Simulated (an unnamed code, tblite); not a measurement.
# The cluster Ta2Si: which spin state is lowest

Aim: set other spin states of the cluster Ta2Si against its singlet, on many levels of theory.

Method: as each input shows; program: unnamed code, Gaussian basis.

Plan: triplet, relaxed (GFN1-xTB, GFN2-xTB, PBE0-D4/def2-TZVP, PBE-D4/def2-TZVP, r2SCAN-D4/def2-TZVP, r2SCANh-D4/def2-TZVP, B2PLYP/def2-TZVP, HF/def2-TZVP, BHLYP-D4/def2-TZVP, BLYP-D4/def2-TZVP, PBE+5HF/def2-TZVP, PBE+10HF/def2-TZVP, PBE+15HF/def2-TZVP, PBE+35HF/def2-TZVP, PBE+50HF/def2-TZVP, CCSD(T)/def2-TZVPP, MP2/def2-TZVP, RPA/def2-TZVP); quintet, relaxed (GFN1-xTB, GFN2-xTB, PBE0-D4/def2-TZVP, PBE-D4/def2-TZVP, r2SCAN-D4/def2-TZVP, r2SCANh-D4/def2-TZVP, B2PLYP/def2-TZVP, HF/def2-TZVP, BHLYP-D4/def2-TZVP, BLYP-D4/def2-TZVP, PBE+5HF/def2-TZVP, PBE+10HF/def2-TZVP, PBE+15HF/def2-TZVP, PBE+35HF/def2-TZVP, PBE+50HF/def2-TZVP, CCSD(T)/def2-TZVPP, MP2/def2-TZVP, RPA/def2-TZVP); broken-symmetry singlet, at the geometry of the singlet (PBE0-D4/def2-TZVP, PBE-D4/def2-TZVP, r2SCAN-D4/def2-TZVP); the singlet's energies come from earlier runs.

1 further run of the same task is left out (set aside as unsound or not needed).

## 1. The structure

The geometry is that of the singlet, from an earlier relaxation (PBE-D4/def2-TZVP). At that level it is the lowest of the isomers that a small search found.

3 atoms, charge 0, spin multiplicity 1.

Atoms are counted from 1 here; the program's logs count them from 0.

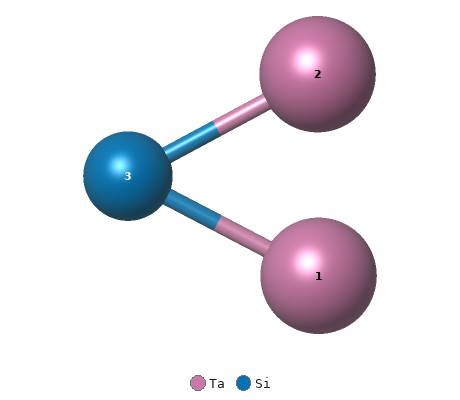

The geometry (tantalum pink, silicon blue); atoms are numbered from 1 in the order of the file.

Ta takes a core potential in the def2 sets. No spin-orbit coupling is included.

## 2. Relaxing the triplet

in.yaml reads:

```yaml
crystal:
  periodic: [false, false, false]
  atoms:
    - {symbol: Ta, position_ang: [-0.375368, 0.982865, -0.854346]}
    - {symbol: Ta, position_ang: [0.898052, 0.358015, 0.949855]}
    - {symbol: Si, position_ang: [-0.522685, -1.340880, -0.095509]}
basis:
  gaussian: {orbitals: def2-TZVP}
magnetization: {spin_polarized: true, initial_magnetization: 2}
hamiltonian: {xc: pbe, dispersion: d4}
scf: {lower_state_search: "off"}
output: {orbitals: {seedname: orbitals}}
relax: {f_tol: 0.02, max_steps: 100}
```

Launch:

```bash
dft run in.yaml --threads 4 --pin off --events-out ev --progress --plain --max-ram 3916MiB
```

Standard output, shortened:

```text
Functional definition: PBE
  name "PBE"
  cite "Perdew, Burke & Ernzerhof, Phys. Rev. Lett. 77, 3865 (1996) doi:10.1103/PhysRevLett.77.3865"
  parent pbe
[...]
926 factors; their error is unknown
[...]
mean field -10974.10335365 eV, -403.2908597323 hartree, gradient 3.1e-6 eV, S^2 2.021236; 0 other end points of the search recorded, 0 dependent functions left out
[...]
reference -10974.10338570 eV, -403.2908609099 hartree; 21, 19 occupied and 96, 98 virtual orbitals, 926 factors
relax step   1: F+E_penalty+E_count = -10974.24844751 eV  Δ(F+E_penalty+E_count) = +0.000e0 eV  max|allowed force component| = 4.264e-1 eV/Å  Δτ_max = 0.0000 Å  (41 SCF iters, accepted)
[...]
relax step   2: F+E_penalty+E_count = -10974.25443224 eV  Δ(F+E_penalty+E_count) = -5.985e-3 eV  max|allowed force component| = 2.743e-1 eV/Å  Δτ_max = 0.0235 Å  (34 SCF iters, accepted)
[...]
relax step   3: F+E_penalty+E_count = -10974.25778058 eV  Δ(F+E_penalty+E_count) = -3.348e-3 eV  max|allowed force component| = 8.304e-3 eV/Å  Δτ_max = 0.0092 Å  (26 SCF iters, accepted)
Total energy: -10974.25781264 eV, -403.2965359954 hartree
Atom 0 at    -0.384870     0.979622    -0.864617 Å, force    -0.005733     0.003168    -0.008266 eV/Å
Atom 1 at     0.902365     0.347966     0.959169 Å, force     0.005959    -0.002579     0.008304 eV/Å
Atom 2 at    -0.517495    -1.327588    -0.094552 Å, force    -0.000226    -0.000588    -0.000038 eV/Å
Dipole moment:     0.230058     0.590193     0.042034 e Å
Checks for a lower state left out: stability, starts, cluster_reference, orbital_swaps, neighbouring_geometries, increment
```

Wall time 6.5 s (4 threads of Arm Neoverse V1, shared host).

The steps of the relaxation:

```
step  energy from step 1 (eV)  largest force component (eV/Å)
   1                   0.0000                          0.4264
   2                  -0.0060                          0.2743
   3                  -0.0093                          0.0083
```

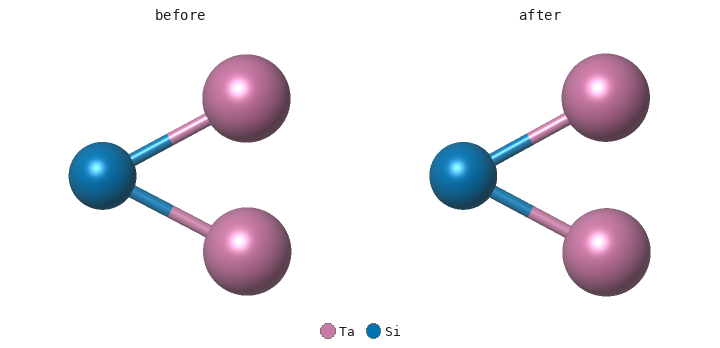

The geometry before (left) and after (right).

Close pairs (by a distance rule), those that changed most:

```
   bond  before (Å)  after (Å)  change (Å)
Ta1–Ta2       2.295      2.320      +0.025
Ta2–Si3       2.449      2.436      -0.013
Ta1–Si3       2.449      2.436      -0.013
```

## 3. Triplet, GFN1-xTB

Tight binding, by tblite at 300 K electronic temperature and without a spin-polarisation term:

```python
tblite.interface.Calculator('GFN1-xTB', numbers, positions, charge=0, uhf=2).singlepoint()
```

Energy -155.4976 eV.

## 4. Triplet, GFN2-xTB

Tight binding, by tblite at 300 K electronic temperature and without a spin-polarisation term:

```python
tblite.interface.Calculator('GFN2-xTB', numbers, positions, charge=0, uhf=2).singlepoint()
```

Energy -146.8702 eV.

## 5. Triplet, PBE0-D4/def2-TZVP

start.molden holds the orbitals of an earlier run on this state, given as this run's starting guess.

in.yaml reads:

```yaml
crystal:
  periodic: [false, false, false]
  atoms:
    - {symbol: Ta, position_ang: [-0.384870, 0.979622, -0.864617]}
    - {symbol: Ta, position_ang: [0.902365, 0.347966, 0.959169]}
    - {symbol: Si, position_ang: [-0.517495, -1.327588, -0.094552]}
basis:
  gaussian: {orbitals: def2-TZVP, initial_orbitals: start.molden}
magnetization: {spin_polarized: true, initial_magnetization: 2}
hamiltonian: {xc: pbe0, dispersion: d4}
output: {orbitals: {seedname: orbitals}}
```

Same command.

Standard output, shortened:

```text
Functional definition: PBE0
  name "PBE0"
  cite "Adamo & Barone, J. Chem. Phys. 110, 6158 (1999) doi:10.1063/1.478522"
  cite "Perdew, Burke & Ernzerhof, Phys. Rev. Lett. 77, 3865 (1996) doi:10.1103/PhysRevLett.77.3865"
  parent pbe
[...]
1084 factors; their error is unknown
[...]
mean field -10971.48662318 eV, -403.1946966610 hartree, gradient 4.3e-6 eV, S^2 2.249284; 13 other end points of the search recorded, 0 dependent functions left out
reference -10971.48664724 eV, -403.1946975452 hartree; 21, 19 occupied and 96, 98 virtual orbitals, 1084 factors
Total energy: -10971.60982987 eV, -403.1992244234 hartree
```

It took 43 s on 4 threads of Arm Neoverse V1, shared host.

HOMO -4.96 eV, LUMO -2.80 eV (over both spins); ⟨S²⟩ 2.249 (pure: 2.00); the next solution that the search met lies 0.026 eV higher. Doubts: spin contamination.

## 6. Triplet, PBE-D4/def2-TZVP

in.yaml, as its differences from that of step 5:

```diff
@@ -9,3 +9,4 @@
 magnetization: {spin_polarized: true, initial_magnetization: 2}
-hamiltonian: {xc: pbe0, dispersion: d4}
+hamiltonian: {xc: pbe, dispersion: d4}
+scf: {omitted_lower_state_checks: [starts]}
 output: {orbitals: {seedname: orbitals}}
```

The command is unchanged.

Standard output, shortened:

```text
Functional definition: PBE
  name "PBE"
  cite "Perdew, Burke & Ernzerhof, Phys. Rev. Lett. 77, 3865 (1996) doi:10.1103/PhysRevLett.77.3865"
  parent pbe
[...]
926 factors; their error is unknown
[...]
mean field -10974.11269205 eV, -403.2912029122 hartree, gradient 6.5e-6 eV, S^2 2.021304; 0 other end points of the search recorded, 0 dependent functions left out
reference -10974.11272411 eV, -403.2912040901 hartree; 21, 19 occupied and 96, 98 virtual orbitals, 926 factors
Total energy: -10974.25781264 eV, -403.2965359956 hartree
Checks for a lower state left out: starts
```

Run time: 19 s. Hardware: 4 threads of Arm Neoverse V1, shared host.

From the report: HOMO -4.11 eV, LUMO -3.86 eV (over both spins); ⟨S²⟩ 2.021 (pure: 2.00).

## 7. Triplet, r2SCAN-D4/def2-TZVP

in.yaml, as its differences from that of step 6:

```diff
@@ -9,3 +9,3 @@
 magnetization: {spin_polarized: true, initial_magnetization: 2}
-hamiltonian: {xc: pbe, dispersion: d4}
+hamiltonian: {xc: r2scan, dispersion: d4}
 scf: {omitted_lower_state_checks: [starts]}
```

Launched as before.

Standard output, shortened:

```text
Functional definition: r2SCAN
  name "r2SCAN"
  cite "Furness, Kaplan, Ning, Perdew & Sun, J. Phys. Chem. Lett. 11, 8208 (2020) doi:10.1021/acs.jpclett.0c02405"
  cite "Furness, Kaplan, Ning, Perdew & Sun, J. Phys. Chem. Lett. 11, 9248 (2020) doi:10.1021/acs.jpclett.0c03077"
  parent r2scan
[...]
926 factors; their error is unknown
[...]
mean field -10976.40886891 eV, -403.3755858552 hartree, gradient 8.4e-6 eV, S^2 2.321396; 0 other end points of the search recorded, 0 dependent functions left out
reference -10976.40888711 eV, -403.3755865242 hartree; 21, 19 occupied and 96, 98 virtual orbitals, 926 factors
Total energy: -10976.43152640 eV, -403.3764185028 hartree
Checks for a lower state left out: starts
```

Run time: 18 s. Hardware: 4 threads of Arm Neoverse V1, shared host.

HOMO -4.39 eV, LUMO -3.52 eV (over both spins); ⟨S²⟩ 2.321 (pure: 2.00). Doubts: spin contamination.

## 8. Triplet, r2SCANh-D4/def2-TZVP

in.yaml, as its differences from that of step 7:

```diff
@@ -9,3 +9,3 @@
 magnetization: {spin_polarized: true, initial_magnetization: 2}
-hamiltonian: {xc: r2scan, dispersion: d4}
+hamiltonian: {xc: {name: r2SCANh}, dispersion: d4}
 scf: {omitted_lower_state_checks: [starts]}
```

Same command.

Standard output, shortened:

```text
Functional definition: r2SCANh
  name "r2SCANh"
  cite "Bursch, Neugebauer, Ehlert & Grimme, J. Chem. Phys. 156, 134105 (2022) doi:10.1063/5.0086040"
  cite "Furness, Kaplan, Ning, Perdew & Sun, J. Phys. Chem. Lett. 11, 8208 (2020) doi:10.1021/acs.jpclett.0c02405"
  cite "Furness, Kaplan, Ning, Perdew & Sun, J. Phys. Chem. Lett. 11, 9248 (2020) doi:10.1021/acs.jpclett.0c03077"
  parent r2scan
[...]
926 factors; their error is unknown
[...]
mean field -10975.03086859 eV, -403.3249452777 hartree, gradient 8.9e-6 eV, S^2 2.473200; 0 other end points of the search recorded, 0 dependent functions left out
reference -10975.03088521 eV, -403.3249458883 hartree; 21, 19 occupied and 96, 98 virtual orbitals, 926 factors
Total energy: -10975.05848175 eV, -403.3259600424 hartree
Checks for a lower state left out: starts
```

It took 20 s on 4 threads of Arm Neoverse V1, shared host.

HOMO -4.75 eV, LUMO -3.15 eV (over both spins); ⟨S²⟩ 2.473 (pure: 2.00). Doubts: spin contamination.

## 9. Triplet, B2PLYP/def2-TZVP

in.yaml, as its differences from that of step 8:

```diff
@@ -9,4 +9,3 @@
 magnetization: {spin_polarized: true, initial_magnetization: 2}
-hamiltonian: {xc: {name: r2SCANh}, dispersion: d4}
+hamiltonian: {xc: {name: B2PLYP}}
 scf: {omitted_lower_state_checks: [starts]}
-output: {orbitals: {seedname: orbitals}}
```

Launched as before.

Standard output, shortened:

```text
Functional definition: B2PLYP
  name "B2PLYP"
  cite "Grimme, J. Chem. Phys. 124, 034108 (2006) doi:10.1063/1.2148954"
  cite "Becke, Phys. Rev. A 38, 3098 (1988) doi:10.1103/PhysRevA.38.3098"
  cite "Lee, Yang & Parr, Phys. Rev. B 37, 785 (1988) doi:10.1103/PhysRevB.37.785"
[...]
966 factors; integrals over basis functions are off by at most 9.7e-4 eV
[...]
mean field -10957.46108715 eV, -402.6792677187 hartree, gradient 2.3e-10 eV, S^2 2.697051; 0 other end points of the search recorded, 0 dependent functions left out
5 core orbitals not correlated: weight in the atoms' cores, before any rotation towards them, 1.000 or more for the frozen orbitals, at most 0.000 for the correlated occupied ones
reference -10957.46120480 eV, -402.6792720425 hartree; 16, 14 occupied and 96, 98 virtual orbitals, 966 factors
second order -30.55933618 eV of doubles, -0.00000000 eV of singles
Total energy: -10965.71222557 eV, -402.9824914630 hartree
Checks for a lower state left out: starts
```

Wall time 33 s (4 threads of Arm Neoverse V1, shared host).

Report: ⟨S²⟩ 2.697 (pure: 2.00). Doubts: spin contamination.

## 10. Triplet, HF/def2-TZVP

in.yaml, as its differences from that of step 9:

```diff
@@ -9,3 +9,4 @@
 magnetization: {spin_polarized: true, initial_magnetization: 2}
-hamiltonian: {xc: {name: B2PLYP}}
+hamiltonian: {xc: hf}
 scf: {omitted_lower_state_checks: [starts]}
+output: {orbitals: {seedname: orbitals}}
```

Launched as before.

Standard output, shortened:

```text
Functional definition: HF
  name "HF"
  cite "Fock, Z. Phys. 61, 126 (1930) doi:10.1007/BF01340294"
  parent pbe
[...]
1376 factors; their error is unknown
[...]
mean field -10925.24674439 eV, -401.4954124582 hartree, gradient 4.5e-6 eV, S^2 4.029208; 0 other end points of the search recorded, 0 dependent functions left out
reference -10925.24674439 eV, -401.4954124582 hartree; 21, 19 occupied and 96, 98 virtual orbitals, 1376 factors
Total energy: -10925.24674439 eV, -401.4954124582 hartree
Checks for a lower state left out: starts
```

It took 3.9 s on 4 threads of Arm Neoverse V1, shared host.

Report: HOMO -6.23 eV, LUMO -0.15 eV (over both spins); ⟨S²⟩ 4.029 (pure: 2.00). Doubts: spin contamination.

## 11. Triplet, BHLYP-D4/def2-TZVP

in.yaml, as its differences from that of step 10:

```diff
@@ -9,3 +9,3 @@
 magnetization: {spin_polarized: true, initial_magnetization: 2}
-hamiltonian: {xc: hf}
+hamiltonian: {xc: {name: BHLYP}, dispersion: d4}
 scf: {omitted_lower_state_checks: [starts]}
```

The command is unchanged.

Standard output, shortened:

```text
Functional definition: BHLYP
  name "BHLYP"
  cite "Becke, J. Chem. Phys. 98, 1372 (1993) doi:10.1063/1.464304"
  cite "Becke, Phys. Rev. A 38, 3098 (1988) doi:10.1103/PhysRevA.38.3098"
  cite "Lee, Yang & Parr, Phys. Rev. B 37, 785 (1988) doi:10.1103/PhysRevB.37.785"
[...]
1198 factors; their error is unknown
[...]
mean field -10967.82525433 eV, -403.0601438375 hartree, gradient 6.5e-6 eV, S^2 2.281165; 0 other end points of the search recorded, 0 dependent functions left out
reference -10967.82537997 eV, -403.0601484549 hartree; 21, 19 occupied and 96, 98 virtual orbitals, 1198 factors
Total energy: -10968.17389562 eV, -403.0729561689 hartree
Checks for a lower state left out: starts
```

It took 12 s on 4 threads of Arm Neoverse V1, shared host.

HOMO -5.61 eV, LUMO -1.62 eV (over both spins); ⟨S²⟩ 2.281 (pure: 2.00). Doubts: spin contamination.

## 12. Triplet, BLYP-D4/def2-TZVP

in.yaml, as its differences from that of step 11:

```diff
@@ -9,3 +9,3 @@
 magnetization: {spin_polarized: true, initial_magnetization: 2}
-hamiltonian: {xc: {name: BHLYP}, dispersion: d4}
+hamiltonian: {xc: {name: BLYP}, dispersion: d4}
 scf: {omitted_lower_state_checks: [starts]}
```

Launched as before.

Standard output, shortened:

```text
Functional definition: BLYP
  name "BLYP"
  cite "Becke, Phys. Rev. A 38, 3098 (1988) doi:10.1103/PhysRevA.38.3098"
  cite "Lee, Yang & Parr, Phys. Rev. B 37, 785 (1988) doi:10.1103/PhysRevB.37.785"
[...]
926 factors; their error is unknown
[...]
mean field -10975.39707781 eV, -403.3384032181 hartree, gradient 4.6e-6 eV, S^2 2.012964; 0 other end points of the search recorded, 0 dependent functions left out
reference -10975.39732857 eV, -403.3384124336 hartree; 21, 19 occupied and 96, 98 virtual orbitals, 926 factors
Total energy: -10975.67589505 eV, -403.3486495627 hartree
Checks for a lower state left out: starts
```

Run time: 9 s. Hardware: 4 threads of Arm Neoverse V1, shared host.

Report: HOMO -3.90 eV, LUMO -3.76 eV (over both spins); ⟨S²⟩ 2.013 (pure: 2.00).

## 13. Triplet, PBE+5HF/def2-TZVP

in.yaml, as its differences from that of step 12:

```diff
@@ -9,3 +9,3 @@
 magnetization: {spin_polarized: true, initial_magnetization: 2}
-hamiltonian: {xc: {name: BLYP}, dispersion: d4}
+hamiltonian: {xc: {text: "exchange = 0.95*pbe_x + 0.05*exact_x\ncorrelation = pbe_c"}}
 scf: {omitted_lower_state_checks: [starts]}
```

Same command.

Standard output, shortened:

```text
Functional definition: unnamed
[...]
926 factors; their error is unknown
[...]
mean field -10973.56544345 eV, -403.2710918969 hartree, gradient 4.0e-6 eV, S^2 2.023220; 0 other end points of the search recorded, 0 dependent functions left out
reference -10973.56547384 eV, -403.2710930139 hartree; 21, 19 occupied and 96, 98 virtual orbitals, 926 factors
Total energy: -10973.56547384 eV, -403.2710930139 hartree
Checks for a lower state left out: starts
```

Wall time 10 s (4 threads of Arm Neoverse V1, shared host).

Report: HOMO -4.26 eV, LUMO -3.65 eV (over both spins); ⟨S²⟩ 2.023 (pure: 2.00).

## 14. Triplet, PBE+10HF/def2-TZVP

in.yaml, as its differences from that of step 13:

```diff
@@ -9,3 +9,3 @@
 magnetization: {spin_polarized: true, initial_magnetization: 2}
-hamiltonian: {xc: {text: "exchange = 0.95*pbe_x + 0.05*exact_x\ncorrelation = pbe_c"}}
+hamiltonian: {xc: {text: "exchange = 0.90*pbe_x + 0.10*exact_x\ncorrelation = pbe_c"}}
 scf: {omitted_lower_state_checks: [starts]}
```

The command is unchanged.

Standard output, shortened:

```text
Functional definition: unnamed
[...]
926 factors; their error is unknown
[...]
mean field -10973.02807649 eV, -403.2513440254 hartree, gradient 2.3e-6 eV, S^2 2.025616; 0 other end points of the search recorded, 0 dependent functions left out
reference -10973.02810525 eV, -403.2513450823 hartree; 21, 19 occupied and 96, 98 virtual orbitals, 926 factors
Total energy: -10973.02810525 eV, -403.2513450823 hartree
Checks for a lower state left out: starts
```

Run time: 8 s. Hardware: 4 threads of Arm Neoverse V1, shared host.

HOMO -4.42 eV, LUMO -3.44 eV (over both spins); ⟨S²⟩ 2.026 (pure: 2.00).

## 15. Triplet, PBE+15HF/def2-TZVP

in.yaml, as its differences from that of step 14:

```diff
@@ -9,3 +9,3 @@
 magnetization: {spin_polarized: true, initial_magnetization: 2}
-hamiltonian: {xc: {text: "exchange = 0.90*pbe_x + 0.10*exact_x\ncorrelation = pbe_c"}}
+hamiltonian: {xc: {text: "exchange = 0.85*pbe_x + 0.15*exact_x\ncorrelation = pbe_c"}}
 scf: {omitted_lower_state_checks: [starts]}
```

Launched as before.

Standard output, shortened:

```text
Functional definition: unnamed
[...]
944 factors; their error is unknown
[...]
mean field -10972.49997754 eV, -403.2319367469 hartree, gradient 3.0e-6 eV, S^2 2.028201; 0 other end points of the search recorded, 0 dependent functions left out
reference -10972.50000467 eV, -403.2319377441 hartree; 21, 19 occupied and 96, 98 virtual orbitals, 944 factors
Total energy: -10972.50000467 eV, -403.2319377441 hartree
Checks for a lower state left out: starts
```

It took 9 s on 4 threads of Arm Neoverse V1, shared host.

HOMO -4.57 eV, LUMO -3.24 eV (over both spins); ⟨S²⟩ 2.028 (pure: 2.00).

## 16. Triplet, PBE+35HF/def2-TZVP

in.yaml, as its differences from that of step 15:

```diff
@@ -9,3 +9,3 @@
 magnetization: {spin_polarized: true, initial_magnetization: 2}
-hamiltonian: {xc: {text: "exchange = 0.85*pbe_x + 0.15*exact_x\ncorrelation = pbe_c"}}
+hamiltonian: {xc: {text: "exchange = 0.65*pbe_x + 0.35*exact_x\ncorrelation = pbe_c"}}
 scf: {omitted_lower_state_checks: [starts]}
```

Same command.

Standard output, shortened:

```text
Functional definition: unnamed
[...]
1137 factors; their error is unknown
[...]
mean field -10970.53933473 eV, -403.1598844526 hartree, gradient 6.9e-6 eV, S^2 2.447220; 0 other end points of the search recorded, 0 dependent functions left out
reference -10970.53935567 eV, -403.1598852224 hartree; 21, 19 occupied and 96, 98 virtual orbitals, 1137 factors
Total energy: -10970.53935567 eV, -403.1598852224 hartree
Checks for a lower state left out: starts
```

Wall time 9 s (4 threads of Arm Neoverse V1, shared host).

From the report: HOMO -5.36 eV, LUMO -2.36 eV (over both spins); ⟨S²⟩ 2.447 (pure: 2.00). Doubts: spin contamination.

## 17. Triplet, PBE+50HF/def2-TZVP

in.yaml, as its differences from that of step 16:

```diff
@@ -9,3 +9,3 @@
 magnetization: {spin_polarized: true, initial_magnetization: 2}
-hamiltonian: {xc: {text: "exchange = 0.65*pbe_x + 0.35*exact_x\ncorrelation = pbe_c"}}
+hamiltonian: {xc: {text: "exchange = 0.50*pbe_x + 0.50*exact_x\ncorrelation = pbe_c"}}
 scf: {omitted_lower_state_checks: [starts]}
```

The command is unchanged.

Standard output, shortened:

```text
Functional definition: unnamed
[...]
1198 factors; their error is unknown
[...]
mean field -10969.21500690 eV, -403.1112163026 hartree, gradient 8.8e-6 eV, S^2 2.698659; 0 other end points of the search recorded, 0 dependent functions left out
reference -10969.21502312 eV, -403.1112168985 hartree; 21, 19 occupied and 96, 98 virtual orbitals, 1198 factors
Total energy: -10969.21502312 eV, -403.1112168985 hartree
Checks for a lower state left out: starts
```

Wall time 10 s (4 threads of Arm Neoverse V1, shared host).

Report: HOMO -5.93 eV, LUMO -1.75 eV (over both spins); ⟨S²⟩ 2.699 (pure: 2.00). Doubts: spin contamination.

## 18. Triplet, CCSD(T)/def2-TZVPP

in.yaml reads:

```yaml
crystal:
  periodic: [false, false, false]
  atoms:
    - {symbol: Ta, position_ang: [-0.384870, 0.979622, -0.864617]}
    - {symbol: Ta, position_ang: [0.902365, 0.347966, 0.959169]}
    - {symbol: Si, position_ang: [-0.517495, -1.327588, -0.094552]}
basis:
  gaussian: {orbitals: def2-TZVPP, initial_orbitals: start.molden}
magnetization: {spin_polarized: true, initial_magnetization: 2}
correlation: {method: ccsd_t}
scf: {omitted_lower_state_checks: [starts, cluster_reference]}
output: {orbitals: {seedname: orbitals}}
```

The command is unchanged.

Standard output, shortened:

```text
Functional definition: HF
  name "HF"
  cite "Fock, Z. Phys. 61, 126 (1930) doi:10.1007/BF01340294"
  parent pbe
[...]
974 factors; integrals over basis functions are off by at most 5.3e-4 eV
[...]
mean field -10925.35044034 eV, -401.4992232141 hartree, gradient 9.9e-9 eV, S^2 4.039036; 0 other end points of the search recorded, 0 dependent functions left out
[...]
reference -10925.35044034 eV, -401.4992232141 hartree; 16, 14 occupied and 133, 135 virtual orbitals, 974 factors
second order -22.69497516 eV of doubles, -0.00000000 eV of singles
cycle   1  -20.38301840 eV  change     2.3e0 eV  update   3.1e-1
[...]
cycle  29  -23.02145798 eV  change   -6.6e-6 eV  update   6.2e-6
perturbative correction -2.02317690 eV, -0.0743503797 hartree
Total energy: -10950.39507522 eV, -402.4195965700 hartree
Checks for a lower state left out: starts, cluster_reference
```

Run time: 73 s. Hardware: 4 threads of Arm Neoverse V1, shared host; peak memory 2 GiB.

Report: Hartree-Fock HOMO -6.25 eV, LUMO -0.15 eV (over both spins); ⟨S²⟩ 4.039 (pure: 2.00); T1 0.120. Doubts: large T1 diagnostic, spin contamination.

(Part 1 of 3 ends here.)
